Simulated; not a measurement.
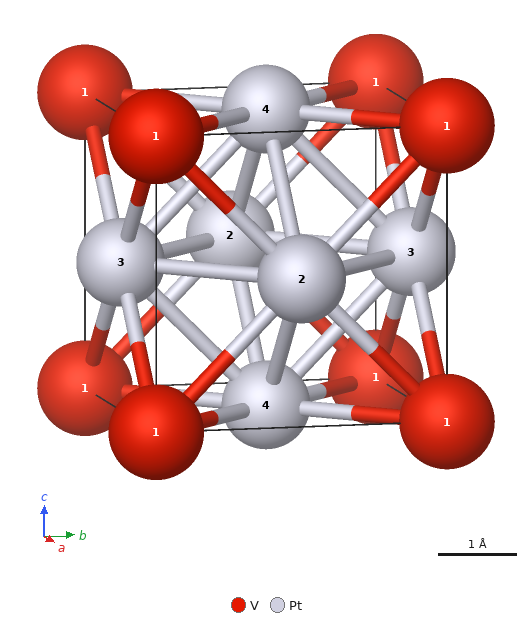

The structure (ball-and-stick view of the cell of the calculation, seen slightly off an axis; atoms are numbered from 1 in the order of the input). An atom can appear more than once, as a periodic image. Near neighbours in the periodic cell (some may lie outside the picture): V has 12 Pt at 2.74 Å; Pt has 8 Pt at 2.74 Å and 4 V at 2.74 Å.

**VPt3: single-point calculation**

VPt3 (Pm-3m, 4 atoms in the cell), computed with DFT PBE, scalar-relativistic, plane waves, PAW, spin-polarised.

The structure derives from an entry of the Crystallography Open Database. Figures and captions count atoms from 1; the log counts them from 0 in places.

**Input file**
```yaml
crystal:
  lattice:
    - [3.8699999332, 0.0, 0.0]
    - [0.0, 3.8699999332, 0.0]
    - [0.0, 0.0, 3.8699999332]
  atoms:
    - { symbol: V, position: [0.0, 0.0, 0.0], spin: 1.0 }
    - { symbol: Pt, position: [0.0, 0.5, 0.5] }
    - { symbol: Pt, position: [0.5, 0.0, 0.5] }
    - { symbol: Pt, position: [0.5, 0.5, 0.0] }
basis:
  ecutwfc: 420
  ecutrho_ratio: 4
kpoints:
  mp_grid: { grid: [10, 10, 10] }
hamiltonian:
  xc: pbe
scf:
  occupations: { method: gaussian, width: 0.05 }
output:
  forces: true
  stress: true
  eigenvalues: true
  populations: true
magnetization:
  spin_polarized: true
```

Hardware: 4 threads of Intel Xeon @ 2.50GHz (Skylake/Cascade Lake), 32 GiB of memory available, shared host.

Launched with:
```bash
dft run input.yaml --threads 4 --pin off --max-ram 9216MiB --backend cpu --events-out ev --progress --plain --runs-dir out
```

**Output**
```
Engine: dft, x86_64-unknown-linux-gnu
Pseudopotentials: kind: paw
Pseudopotential: V, paw, valence charge 13, recommended cutoff 420 eV (normal), V.paw
Pseudopotential: Pt, paw, valence charge 18, recommended cutoff 420 eV (normal), Pt.paw
Functional definition: PBE
  parameter kappa = 0.804
  parameter beta = 0.06672455060314922
  exchange = pbe_x(kappa = kappa, mu = beta*pi^2/3)
  correlation = pbe_c(beta = beta)
Crystal: 4 atoms, lattice volume = 57.961 Å³
Basis set: ecut = 420 eV, 1141 PW (Γ), exchange–correlation on 54×54×54 points (8 copies of the dense FFT grid, shifted against one another)
Bands: 41, of which v1, the nominal top of the filled ones, is band 34 counted from 1 (33 counted from 0)
Symmetry: 48 space group operations
Space group: Pm-3m (ITA 221), of the structure as read, at distance tolerance 3.9e-5 Å
Magnetic group: BNS 221.92 (UNI 1594), of the structure as read, at distance tolerance 3.9e-5 Å
k-points: 56 of 1000
Non-local potential: V, projectors of the file, l = 0: 3, l = 1: 2, l = 2: 3, l = 3: 1
Non-local potential: Pt, projectors of the file, l = 0: 3, l = 1: 2, l = 2: 2, l = 3: 1
PAW form: soft (Blöchl's): semilocal exchange-correlation on the pseudo side does not see the compensation charge
PAW one-centre angular grid: V, 590 points (default); XC on 64 Gauss nodes
PAW one-centre angular grid: Pt, 590 points (default); XC on 64 Gauss nodes
Initial density: superposition of atomic densities (chi_scale 0.1, normalization cell, long waves kept (reshape's long-wave potential 0.00 eV rms))
Starting moments: Σ|m| = 1 μB on 1 of 4 sites
Initial wavefunctions: pseudopotential atomic-orbital guess
Functional: x = pbe(κ = 0.804, μ = 0.2195149727645171), c = pbe(β = 0.06672455060314922)
SCF iter   1: F=—  HF=-40485.845970 eV  |F-HF|=—  |Δ(HF+E_count)|=         —  Δρ=1.00e-1 (↑1.00e-1 ↓7.26e-2)  dr2=2.25e1  dr2_m=6.79e-1  M=1.746 μB ∫|m|=1.962 μB  β_m=0.30  ethr=3.10e-3  ⟨swp⟩=5.1  Hψ=14270  notcnv=0  defer=3
Mixer restart at iter 1: flushing history
preconditioner: auto → Kerker (q_TF=auto, 2.795 Å⁻¹)  [metal: Δε(μ)=0.007 eV  Ē_g=6.680 eV  σ=0.050 eV  W_gap=0.08  n_scr=18 (ndim 8)  ℏωp=28.9 eV  f_vac=0.000  D(μ)=3.45/eV (n_scr^D=32)]
spin=Collinear: Kerker preconditioning applied to the charge; magnetization (m = ρ↑ − ρ↓) channel mixes plain (no charge-response kernel on spin).
SCF iter   2: F=—  HF=-40484.491041 eV  |F-HF|=—  |Δ(HF+E_count)|=    1.35e0  Δρ=5.55e-2 (↑5.55e-2 ↓4.22e-2)  dr2=7.89e0  dr2_m=1.82e-1  M=1.551 μB ∫|m|=1.880 μB  β_m=0.48  ethr=3.10e-3  ⟨swp⟩=2.0  Hψ=7850  notcnv=0  defer=161
SCF iter   3: F=—  HF=-40483.100830 eV  |F-HF|=—  |Δ(HF+E_count)|=    1.39e0  Δρ=1.13e-2 (↑1.13e-2 ↓9.65e-3)  dr2=2.13e-1  dr2_m=2.14e-3  M=1.310 μB ∫|m|=1.779 μB  β_m=0.68  ethr=3.10e-3  ⟨swp⟩=2.5  Hψ=7606  notcnv=0  defer=156
SCF iter   4: F=—  HF=-40483.150415 eV  |F-HF|=—  |Δ(HF+E_count)|=   4.96e-2  Δρ=7.52e-3 (↑7.52e-3 ↓4.16e-3)  dr2=6.67e-2  dr2_m=3.07e-3  M=1.234 μB ∫|m|=1.739 μB  β_m=0.71  ethr=3.19e-4  ⟨swp⟩=2.1  Hψ=8408  notcnv=0  defer=164
SCF iter   5: F=—  HF=-40483.166832 eV  |F-HF|=—  |Δ(HF+E_count)|=   1.64e-2  Δρ=1.66e-3 (↑1.37e-3 ↓1.66e-3)  dr2=5.11e-3  dr2_m=2.48e-4  M=1.243 μB ∫|m|=1.767 μB  β_m=0.85  ethr=9.95e-5  ⟨swp⟩=2.1  Hψ=7585  notcnv=0  defer=164
SCF iter   6: F=—  HF=-40483.165857 eV  |F-HF|=—  |Δ(HF+E_count)|=   9.75e-4  Δρ=1.54e-3 (↑1.54e-3 ↓3.59e-4)  dr2=1.84e-3  dr2_m=2.97e-4  M=1.250 μB ∫|m|=1.804 μB  β_m=0.93  ethr=7.63e-6  ⟨swp⟩=2.0  Hψ=8930  notcnv=0  defer=162
SCF iter   7: F=—  HF=-40483.165978 eV  |F-HF|=—  |Δ(HF+E_count)|=   1.22e-4  Δρ=2.83e-4 (↑2.83e-4 ↓1.27e-4)  dr2=1.45e-4  dr2_m=5.64e-6  M=1.244 μB ∫|m|=1.805 μB  β_m=0.96  ethr=2.75e-6  ⟨swp⟩=2.1  Hψ=6999  notcnv=0  defer=162
SCF iter   8: F=—  HF=-40483.165961 eV  |F-HF|=—  |Δ(HF+E_count)|=   1.78e-5  Δρ=1.34e-4 (↑1.34e-4 ↓5.70e-5)  dr2=2.14e-5  dr2_m=1.88e-6  M=1.240 μB ∫|m|=1.805 μB  β_m=0.98  ethr=2.16e-7  ⟨swp⟩=2.2  Hψ=6349  notcnv=0  defer=162
SCF iter   9: F=—  HF=-40483.165962 eV  |F-HF|=—  |Δ(HF+E_count)|=   9.15e-7  Δρ=1.22e-5 (↑1.12e-5 ↓1.22e-5)  dr2=3.22e-7  dr2_m=9.36e-9  M=1.240 μB ∫|m|=1.806 μB  β_m=0.99  ethr=3.20e-8  ⟨swp⟩=1.9  Hψ=5241  notcnv=0  defer=162
SCF iter  10: F=—  HF=-40483.165961 eV  |F-HF|=—  |Δ(HF+E_count)|=   5.70e-8  Δρ=3.80e-6 (↑3.80e-6 ↓2.47e-6)  dr2=2.23e-8  dr2_m=1.37e-9  M=1.240 μB ∫|m|=1.806 μB  β_m=1.00  ethr=4.81e-10  ⟨swp⟩=2.0  Hψ=6418  notcnv=0  defer=162
SCF iter  11: F=-40483.165961 eV  HF=-40483.165961 eV  |F-HF|=1.93e-9  |Δ(HF+E_count)|=   3.42e-9  Δρ=1.10e-6 (↑1.10e-6 ↓5.94e-7)  dr2=2.27e-9  dr2_m=6.22e-11  M=1.240 μB ∫|m|=1.806 μB  ethr=3.33e-11  ⟨swp⟩=7.1  Hψ=14727  notcnv=0
SCF 1 converged in 11 iterations: F = -40483.165961 eV  dr2 = 2.27e-9
  greatest PAW one-centre occupation: 1.000 electrons in one spin orbital (limit 2), on the Pt atom at site 3 (counted from 0), in its partial waves of l = 0
```

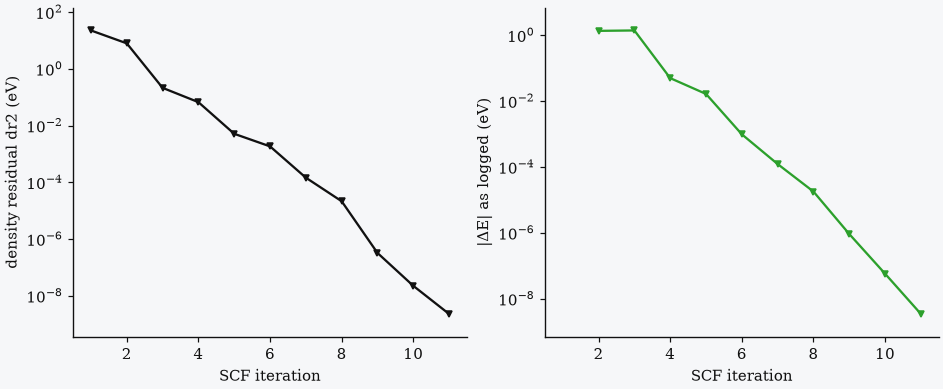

Convergence of the self-consistent field: density residual dr2 and size of the energy change against the SCF iteration. The residual falls at every step.

```
SCF converged after 11 iterations
Magnetization: 1.2404 μB (34.1202 up, 32.8798 down)
Absolute magnetization: 1.8064 μB (∫|ρ↑−ρ↓|, with the PAW one-centre terms)
Spin contamination: 0.1429 ħ² per cell (⟨S²⟩ above its minimum at these occupations)
Per-site moments (μB) at R_I (Å): [(1.3871253277518145, 1.1288075683323475), (-0.08525279445315825, 1.1288075683323475), (-0.08525279445315836, 1.1288075683323475), (-0.08525279445315811, 1.1288075683323475)]
Free energy (F): -40483.165961 eV
Harris-Foulkes:  -40483.165961 eV  (|F-HF|=1.93e-9)
Internal energy: -40483.160457 eV  (E = F + TS)
E sigma→0 (E₀):  -40483.163209 eV
Entropy (-TS):   -0.005504 eV (-1.376 meV/atom)
Fermi energy:    22.670646 eV
--- Per-component energies (eV) ---
  E_band       = -528.601202
  E_kinetic    = 2252.521765
  E_local      = -5293.570343  (includes V_loc(G=0)·N_el)
  E_nonlocal   = 551.064923
  E_hartree    = 2051.327293
  E_xc         = -918.960978
  E_vxc        = -1078.155942  (∫ρ·V_xc dr)
  E_paw        = -29474.360866  (= ΣΔE_a)
  E_vpaw       = -1063.115789  (= ΣTr[D̂ρ^β])
  E_aug_tail   = 0.000789  (compensation charges beyond the density's cutoff)
  E_ewald      = -9651.183040
  E_smearing   = -0.005504  (= −TS)
  E_closure    = -0.000000  (closes the sum)
  Σ components = -40483.165961   (vs F -40483.165961, Δ=0.00e0)
--- Forces (eV/Å), atoms counted from 1 ---
  atom   1  V     -0.00000000     0.00000000    -0.00000000
  atom   2  Pt     0.00000000     0.00000000    -0.00000000
  atom   3  Pt     0.00000000    -0.00000000    -0.00000000
  atom   4  Pt     0.00000000     0.00000000     0.00000000
  max |Σ_I F_I| component: 2.59e-28 eV/Å
--- Stress (GPa, compression-positive) ---
        9.886500      -0.000000       0.000000
        0.000000       9.886500       0.000000
        0.000000      -0.000000       9.886500
  P = ⅓ Tr σ = 9.8865 GPa (98.865 kbar)
--- Band table (eV; the first three rows and the last of 112) ---
  k-point 0 ↑: bands = ["-76.2248", "-76.1844", "-76.1844", "-42.7247", "-30.6177", "-30.6177", "-30.6177", "-30.3886", "-30.3886", "-30.3886", "-30.2496", "-30.2496", "-30.2496", "-16.5522", "-16.5522", "-16.5522", "12.4750", "15.2328", "15.7574", "15.7574", "16.0196", "16.0196", "16.0196", "19.2076", "19.2076", "19.2076", "21.1711", "21.1711", "22.4720", "23.0220", "23.0220", "23.0220", "23.4194", "23.4194", "24.0661", "24.0661", "24.0661", "24.3817", "24.3817", "24.3817", "31.3575"]
  k-point 1 ↑: bands = ["-76.2240", "-76.1853", "-76.1844", "-42.7247", "-30.6126", "-30.6126", "-30.6091", "-30.3900", "-30.3900", "-30.3890", "-30.2590", "-30.2534", "-30.2534", "-16.5538", "-16.5525", "-16.5525", "12.6098", "15.3202", "15.8042", "15.8694", "16.0690", "16.1025", "16.1025", "19.1243", "19.2517", "19.2517", "21.0558", "21.1947", "22.3453", "22.3581", "22.3581", "23.0223", "23.2605", "23.3589", "23.6377", "23.6377", "23.8147", "24.0653", "25.3968", "25.3968", "31.1958"]
  k-point 2 ↑: bands = ["-76.2215", "-76.1878", "-76.1844", "-42.7248", "-30.5982", "-30.5982", "-30.5841", "-30.3946", "-30.3946", "-30.3900", "-30.2861", "-30.2634", "-30.2634", "-16.5582", "-16.5535", "-16.5535", "13.0029", "15.5636", "15.9263", "16.1921", "16.2114", "16.3490", "16.3490", "18.8947", "19.3637", "19.3637", "20.7264", "21.2529", "21.2868", "21.2868", "21.9685", "22.2927", "23.0233", "23.1559", "23.1926", "23.1926", "23.2107", "24.0633", "26.7541", "26.7541", "30.8107"]
  k-point 55 ↓: bands = ["-76.2432", "-76.2432", "-76.2432", "-41.3018", "-30.7946", "-30.6340", "-30.6340", "-30.6340", "-30.3265", "-30.3265", "-30.3178", "-30.3178", "-30.3178", "-15.1532", "-15.1532", "-15.1532", "15.3342", "15.3342", "15.3342", "15.7004", "18.3094", "18.3094", "18.3094", "19.2396", "19.2396", "19.2396", "19.9564", "19.9564", "21.8766", "22.2039", "22.2039", "22.2039", "22.4726", "22.4726", "22.4726", "24.2110", "24.2110", "24.2110", "24.7249", "24.7249", "28.6184"]
--- Löwdin populations: 4 sites ---
  site symbol       q [e]    m [muB]
     0      V     12.6860     1.5495
     1     Pt     17.8900    -0.1028
     2     Pt     17.8900    -0.1028
     3     Pt     17.8900    -0.1028
  spilling = 0.009611 (of n_electrons = 67.000000)
```

**File populations.tsv**
```
# site	symbol	l	j	q_up	q_dn
# orbitals = lowdin
# n_electrons = 67.000000
# spilling = 0.009611
0	V	0_3S	-	0.995985	0.996256
0	V	0_4S	-	0.430605	0.434483
0	V	1_3P	-	2.998503	2.998450
0	V	2_3D	-	2.692644	1.139083
1	Pt	0_5S	-	0.989330	0.989224
1	Pt	0_6S	-	0.493116	0.505637
1	Pt	1_5P	-	2.998232	2.997762
1	Pt	2_5D	-	4.412908	4.503810
2	Pt	0_5S	-	0.989330	0.989224
2	Pt	0_6S	-	0.493116	0.505637
2	Pt	1_5P	-	2.998232	2.997762
2	Pt	2_5D	-	4.412908	4.503810
3	Pt	0_5S	-	0.989330	0.989224
3	Pt	0_6S	-	0.493116	0.505637
3	Pt	1_5P	-	2.998232	2.997762
3	Pt	2_5D	-	4.412908	4.503810
```

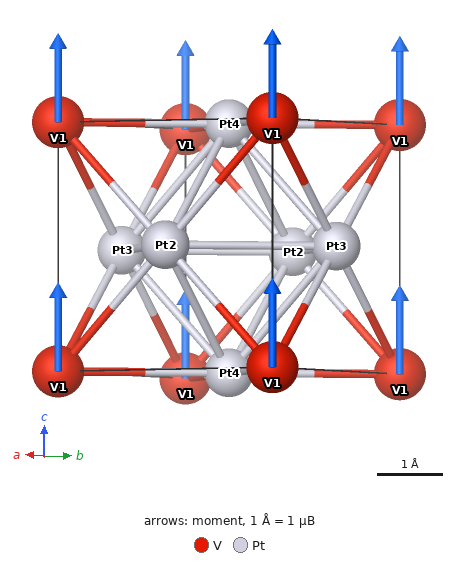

Magnetic moments of the sites as blue arrows (ball-and-stick view of the cell of the calculation, seen at an oblique angle; atoms are numbered from 1 in the order of the input); small moments hardly show. The run is collinear, so the axis drawn is arbitrary. Site moments: V1 (1.39 μB); all 3 Pt atoms (−0.09 μB). They are counted near the atoms and needn't add up to the moment of the cell.

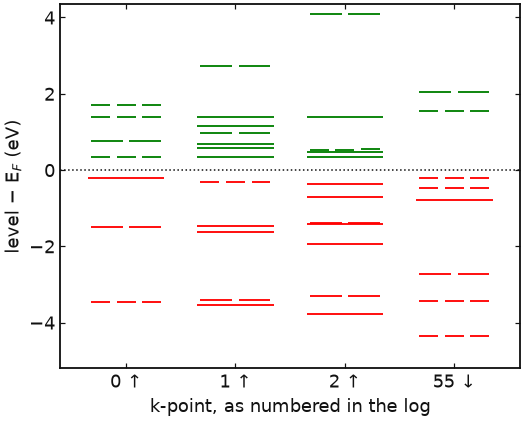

Kohn–Sham levels near the Fermi level (dotted) at the few k-points that the log prints; levels within 0.02 eV of each other stand side by side. The system is metallic on the full mesh.

**Results in brief**

```json
{"quantity": "outcome", "value": "converged"}
{"quantity": "space group (tolerance 0.01 Å)", "value": "Pm-3m (221)"}
{"quantity": "electrons treated", "value": "67"}
{"quantity": "free energy", "value": "−40483.1660 eV"}
{"quantity": "Fermi energy", "value": "22.671 eV"}
{"quantity": "gap on the k-point mesh", "value": "none (metallic)"}
{"quantity": "net moment of the cell", "value": "1.24 μB"}
{"quantity": "integrated absolute moment", "value": "1.81 μB"}
{"quantity": "pressure", "value": "9.89 GPa"}
{"quantity": "largest force (length of the vector)", "value": "under 0.001 eV/Å"}
{"quantity": "wall time", "value": "5.9 s (CPU time 21 s)"}
{"quantity": "peak memory", "value": "0.59 GiB"}
```

**Remarks**

Spin–orbit coupling is left out, which matters for Pt. The cell is under a pressure of 9.9 GPa at this level, so it is not at its equilibrium volume.
